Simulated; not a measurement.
# Fe₃S₄: which moments are parallel?

Fe₃S₄ (space group R3̄m, No. 166). Collinear spins, LDA+U. Red arrows stand for moments up, blue ones for moments down; the arrows' direction in space is only a way to draw them. Other atoms are drawn small. Thin lines mark a cell that repeats in the calculation.

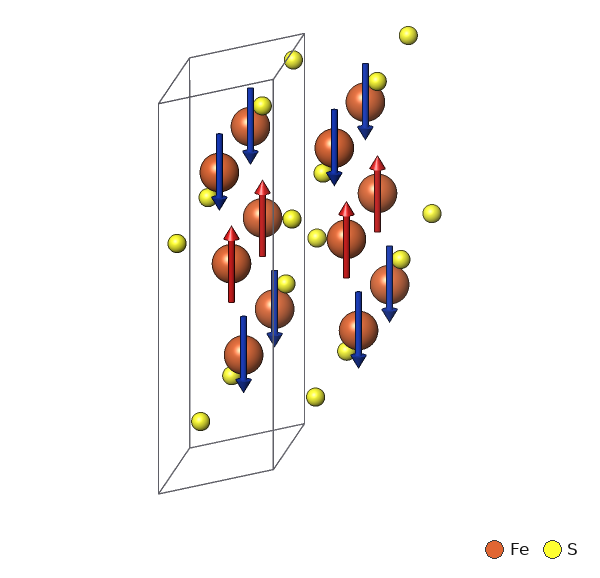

The Fe atoms carry 3.14 to 3.64 μB each, as the program attributes them to the atoms. Weaker moments, up to 0.37 μB on S, have no arrow. The moments don't cancel: 5.71 μB remain in this cell. One run doesn't tell whether another order has a lower energy.

The run (SCF, LDA+U, spin-polarised, Fe3S4, 7 atoms, k-mesh 10×10×10, cutoff 420 eV) took 97 s on 4 threads of Arm Neoverse V1, shared host.
